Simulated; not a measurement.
# B_C-B_C (0) in a 64-atom cell of C (Fd-3m), part 2 of 2

Wanted: the geometry of B_C-B_C at charge 0 in C (Fd-3m), and the states that it brings. We take a cell of 64 host atoms with 2 B put on sites of the host.

Plane-wave PAW DFT, r2SCAN; relaxation and single points of a defect supercell.

So far: Starting point; Relaxation, r2SCAN.

## Step 3: Levels and charges at this geometry

Level of this step: plane-wave PAW DFT, r2SCAN; single point of a neutral defect supercell on the structure relaxed with r2SCAN.

The relaxed structure is kept and the sampling changed to a 2×2×2 shifted mesh. This run also reports how far each state near the gap is spread.

The sampling is now a 2×2×2 shifted mesh.

File q0.point/input.yaml:

```yaml
crystal:
  checkpoint: "../q0.relax_smeared.run"
  host: checkpoint
basis:
  ecutwfc: 500
  xc_grid: 2
hamiltonian:
  xc: r2scan
kpoints:
  mp_grid: { grid: [2, 2, 2], shift: [0.5, 0.5, 0.5] }
scf:
  occupations: { method: fermi_dirac, width: 0.01 }
  max_iter: 60
output:
  forces: true
  eigenvalues: true
  charged_corrections:
    epsilon: 5.88
    static_epsilon: 5.88
    defect_position: [0.4375, 0.4375, 0.5625]
  eigenstates: { localisation: true }
  populations: true
  band_densities: [{ bands: [v1, v1] }, { bands: [c1, c1] }]
  write_density: true
  write_potential: true
  volumetric_format: npy
  elf: true
checkpoint:
  read: "../q0.relax_smeared.run"
  write: "../q0.point.run"
  compress: false
  write_wavefunctions: false
  write_every: 100000
```

On the command line:

```bash
$ dft run input.yaml --threads 4 --pin off --max-ram 9420MiB --backend cpu --events-out ev --progress --plain --runs-dir out
```

Numbers of over 12 decimals in the logs are rounded to 6 here.

Log:

```text
[...]
Warning: the atoms were moved onto the symmetric positions of the space group found under crystal.symmetry.tolerance 1.0e-5 (fractional; [...]
Warning: checkpoint.read: the run can stay near the saved state's solution: 60 site(s) moved relative to the saved geometry (max |Δs| = 7.271e-6 fractional); [...]
crystal.checkpoint: the structure is that of <dir>, a `relax` run, at its step 8: its result, under r2scan at a charge of 0 e; 64 atoms read, 0 with a starting moment; crystal.structure_sha256 for this input is
[...]
Crystal: 64 atoms, lattice volume = 360.997 Å³
Basis set: ecut = 500 eV, 9093 PW (Γ), exchange–correlation on 108×108×108 points (8 copies of the dense FFT grid, shifted against one another)
Bands: 191, of which v1, the nominal top of the filled ones, is band 127 counted from 1 (126 counted from 0)
Symmetry: 12 space group operations
[...]
k-points: 2 of 8
[...]
SCF iter   7: F=-15907.303234 eV  HF=-15907.303234 eV  |F-HF|=2.89e-10  |Δ(HF+E_count)|=   1.51e-8  Δρ=1.20e-6  dr2=3.56e-9  dr2_τ=5.87e-10  ethr=3.94e-11  ⟨swp⟩=11.5  Hψ=2232  notcnv=0
SCF 1 converged in 7 iterations: F = -15907.303234 eV  dr2 = 3.56e-9
[...]
SCF converged after 7 iterations
Free energy (F): -15907.303234 eV
[...]
Internal energy: -15907.303234 eV  (E = F + TS)
E sigma→0 (E₀):  -15907.303234 eV
Fermi energy:    13.157586 eV
[...]
--- Forces (eV/Å), atoms counted from 1 ---
  atom   1  C     -0.11436897    -0.11436897     0.11436897
  atom   2  C     -0.13044691    -0.11997549     0.14587748
  [... 3 atoms left out ...]
  atom   6  C      0.07576105     0.11021052    -0.11836901
  [... 5 atoms left out ...]
  atom  12  C      0.00140240     0.00140240    -0.11508711
  [... 3 atoms left out ...]
  atom  16  B     -0.56777096    -0.56777096     0.56777096
  [... 6 atoms left out ...]
  atom  23  C     -0.11508711    -0.00140240     0.00140240
  [... 3 atoms left out ...]
  atom  27  C      0.00140240     0.11508711    -0.00140240
  [... 1 atom left out ...]
  atom  29  C      0.07576105     0.11836901    -0.11021052
  [... 8 atoms left out ...]
  atom  38  C     -0.00140240    -0.11508711     0.00140240
  [... 3 atoms left out ...]
  atom  42  C      0.11508711     0.00140240    -0.00140240
  [... 14 atoms left out ...]
  atom  57  B      0.56777096     0.56777096    -0.56777096
  [... 3 atoms left out ...]
  atom  61  C     -0.00140240    -0.00140240     0.11508711
  [... 3 atoms left out ...]
  max |Σ_I F_I| component: 5.27e-16 eV/Å
--- Band table (eV) ---
[...]
--- Löwdin populations: 64 sites ---
  site symbol       q [e]
     0      C      3.9834
     1      C      3.9835
  [... 3 atoms left out ...]
     5      C      3.9746
  [... 5 atoms left out ...]
    11      C      4.0754
  [... 3 atoms left out ...]
    15      B      2.8969
  [... 6 atoms left out ...]
    22      C      4.0754
  [... 3 atoms left out ...]
    26      C      4.0754
  [... 1 atom left out ...]
    28      C      3.9746
  [... 8 atoms left out ...]
    37      C      4.0754
  [... 3 atoms left out ...]
    41      C      4.0754
  [... 14 atoms left out ...]
    56      B      2.8969
  [... 3 atoms left out ...]
    60      C      4.0754
  [... 3 atoms left out ...]
  spilling = 0.003804 (of n_electrons = 254.000000)
--- Band densities, each state counted as filled ---
  window                                       electrons  max residual (eV)  cut levels
  bands: [v1, v1]                               2.000000             1.2e-9           1
  bands: [c1, c1]                               2.000000             2.4e-4           0
```

It took 19 s on 4 threads of Arm Neoverse N1, shared host; peak memory 1.4 GiB; 74 s of CPU time.

The column dr2 measures how far the density is from self-consistency, as an energy; F and HF (Harris–Foulkes) agree once it is small.

Under r2SCAN at a 2×2×2 shifted mesh the largest force component on this structure is 0.57 eV/Å, so it isn't at rest in these settings.

From eigenstates.tsv, first k-point; energies on the run's zero. The participation number counts the atoms that a state is spread over, of 64; bands count from 0.

```csv
spin,band,energy (eV),occupation,participation,largest share on,share
both,121,11.170,2.00,51.5,C9,0.04
both,122,11.397,2.00,57.7,C23,0.02
both,123,11.543,2.00,37.2,C12,0.07
both,124,11.660,2.00,52.1,C6,0.03
both,125,12.376,2.00,50.7,B16,0.04
both,126,12.698,2.00,56.8,C23,0.03
both,127,14.229,0.00,10.9,B16,0.20
both,128,18.619,0.00,53.8,C4,0.02
both,129,18.640,0.00,57.9,C22,0.02
both,130,18.668,0.00,56.5,C1,0.03
both,131,18.792,0.00,62.3,B16,0.02
```

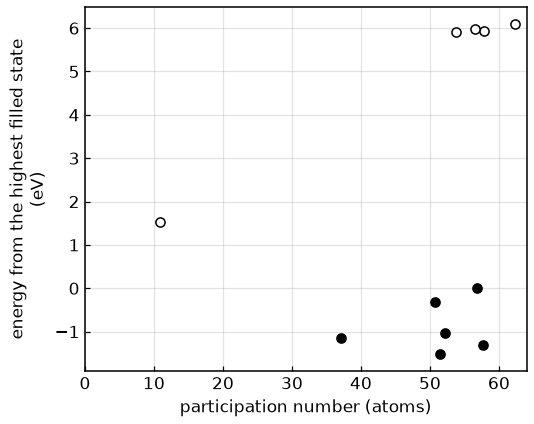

States next to the filling edge at the first k-point: energy against spread. Filled marks are occupied, open marks empty.

Under r2SCAN at the first k-point of a 2×2×2 shifted mesh, the highest filled state is spread over 57 of 64 atoms, and the lowest empty one, 1.53 eV above it, is spread over 11 of 64 atoms.

Valence electrons by atom (Löwdin), nearest atoms first, with the excess over far atoms of the same element, which can also hold differences between inequivalent host sites (the log counts sites from 0):

```csv
atom,distance from the centre (Å),electrons,excess
B16,0.94,2.897,-
B57,0.94,2.897,-
C12,1.96,4.075,0.093
C27,1.96,4.075,0.093
C23,1.96,4.075,0.093
C42,1.96,4.075,0.093
C38,1.97,4.075,0.093
C61,1.97,4.075,0.093
```

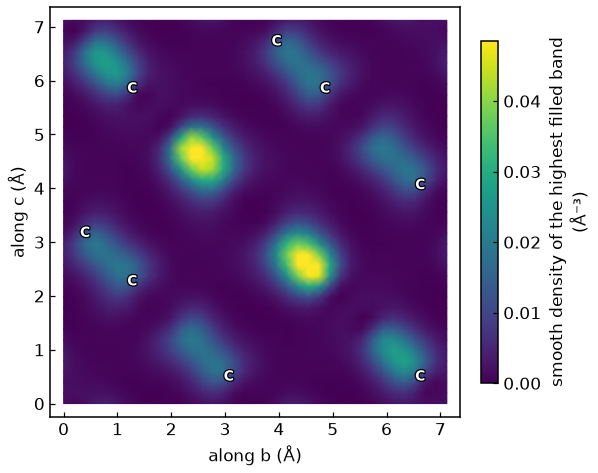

Smooth density of the highest filled band in the bc plane at fractional x = 0.438, through the centre, with atoms of C within 0.45 Å of it.

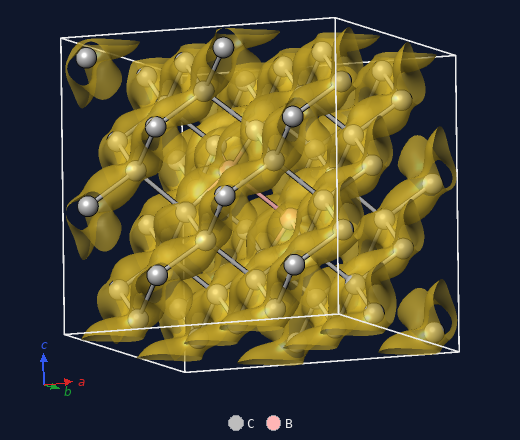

Surface of smooth density of the highest filled band = 0.0083 Å⁻³, which holds about 70 % of the integral of its size. Bonds to atoms that aren't drawn are left out.

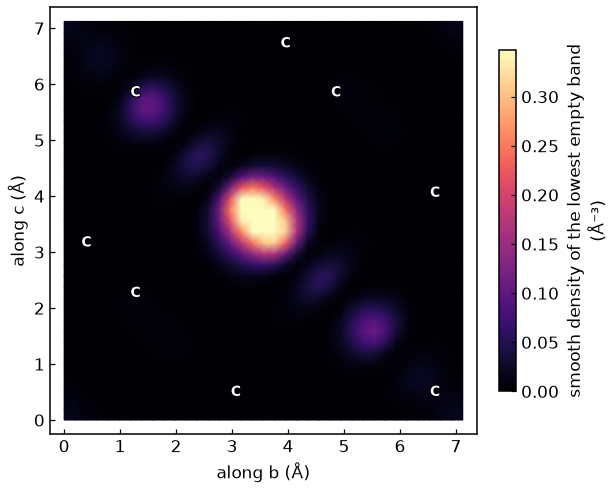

Smooth density of the lowest empty band in the bc plane at fractional x = 0.438, through the centre, with atoms of C within 0.45 Å of it.

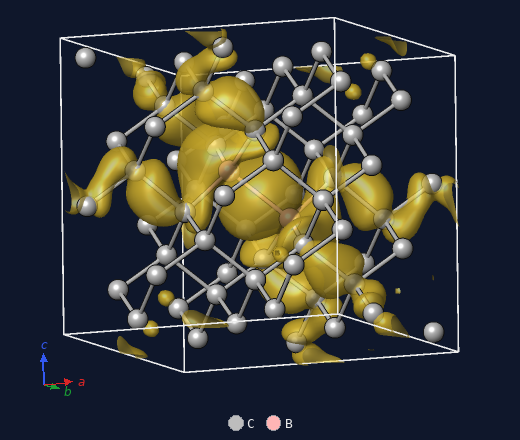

Surface of smooth density of the lowest empty band = 0.014 Å⁻³, which holds about 70 % of the integral of its size. Bonds to atoms that aren't drawn are left out.

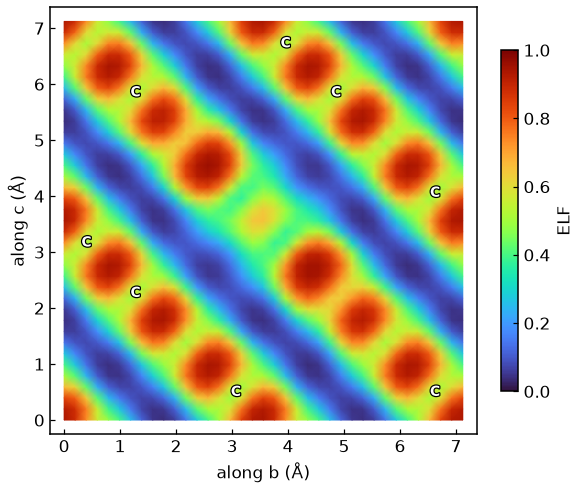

ELF in the bc plane at fractional x = 0.438, through the centre, with atoms of C within 0.45 Å of it. It is the smooth field of the valence electrons, not physical close to the nuclei.

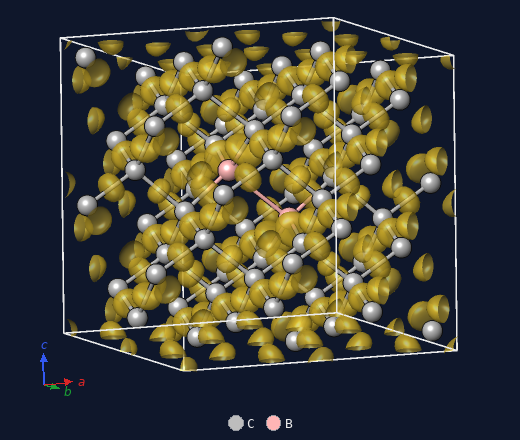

Surface of ELF = 0.85. Bonds to atoms that aren't drawn are left out.

From the caveats of place-levels on the r2SCAN run of this state at a 2×2×2 shifted mesh, each cut to its opening words:

- charge 0: its alignment with the host at atomic sites is doubtful: the mean over the far sites moves by +0.0542 eV from their farther parts to their nearer, more than [...]

## Step 4: Results

| Item | Value |
| --- | --- |
| charge | 0 |
| total moment | none, the run has no spin polarisation |
| energy gained in the first finished relaxation of this state as set up | 4.75 eV, from the randomly displaced start |
| largest displacement from the ideal sites | 0.17 Å |
| atoms nearest to the centre | B 0.94, B 0.94, C 1.96, C 1.96, C 1.96, C 1.96, C 1.97, C 1.97 Å |
| highest filled state at the first k-point | spread over 57 of 64 atoms |
| lowest empty state at the first k-point | 1.53 eV above it, spread over 11 of 64 atoms |

In words: At charge 0 the cell relaxes by 4.75 eV from its start (a figure that depends in part on that start) in its first finished relaxation; after the last one (r2SCAN) atoms stand up to 0.17 Å from the ideal sites; at the first k-point the highest filled state is spread over 57 of 64 atoms and the lowest empty one lies 1.53 eV above it. place-levels (r2SCAN) holds charge 0 at 0 μB, and puts (0/−1) at 0.74 eV above the valence top, with a gap of 4.36 eV. The energy fell by 4.751 eV from the randomly displaced start; against the sites as typed, B57 ends farthest off, by 0.17 Å, once the mean shift is taken out. What this leaves open: the images are only 7.1 Å apart; r2SCAN makes the gap too small and tends to spread out bound carriers; force components of up to 0.57 eV/Å remain in a run at the final settings.

[Logs are printed without paths, hosts, clocks, repeated set-up lines and the standing remarks that a program may print on its own settings, such as how far it seeks lower states.]

[Hosts, paths, dates, database ids (printed as entryN), source tags and the programs' standing remarks are cut or masked in the printed files.]

[A defect's name tells the site on which it was built; relaxed atoms can leave that site.]

[For some hosts the program warned that the k-mesh of the response run may be too coarse for force constants and the static dielectric constant; such warnings are not shown here.]
